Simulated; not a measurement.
# The crystal structure of PdF₄

PdF₄ (space group Fdd2, No. 43), with a = 8.974 Å, b = 9.295 Å and c = 5.512 Å. This is the relaxed structure, by LDA.

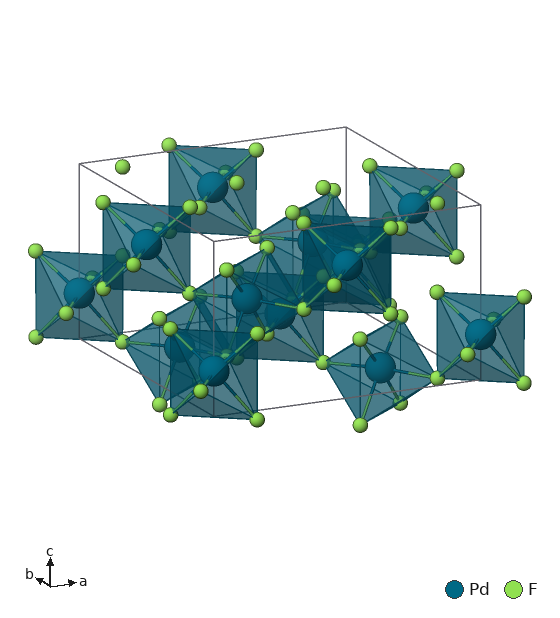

The Pd atoms sit inside the shaded polyhedra. The frame is the conventional cell. Atoms beyond the cell are drawn where they complete the neighbours of those inside.

Each Pd has six F neighbours, two at 1.83 Å and four at 1.93–1.98 Å, at the corners of a distorted octahedron. The PdF₆ octahedra share corners with one another. Taken together, the bonds run through the whole crystal in three dimensions.

The conventional cell holds 8 formula units in 459.8 Å³, which makes a density of 5.27 g/cm³. Whether PdF₄ takes this structure at room conditions isn't tested here.

Run time: 4.6 min on 1 thread of AMD EPYC 7R43 (Zen 3), shared host (cell relaxation, LDA, PdF4, 10 atoms, k-mesh 6×6×6, cutoff 420 eV).
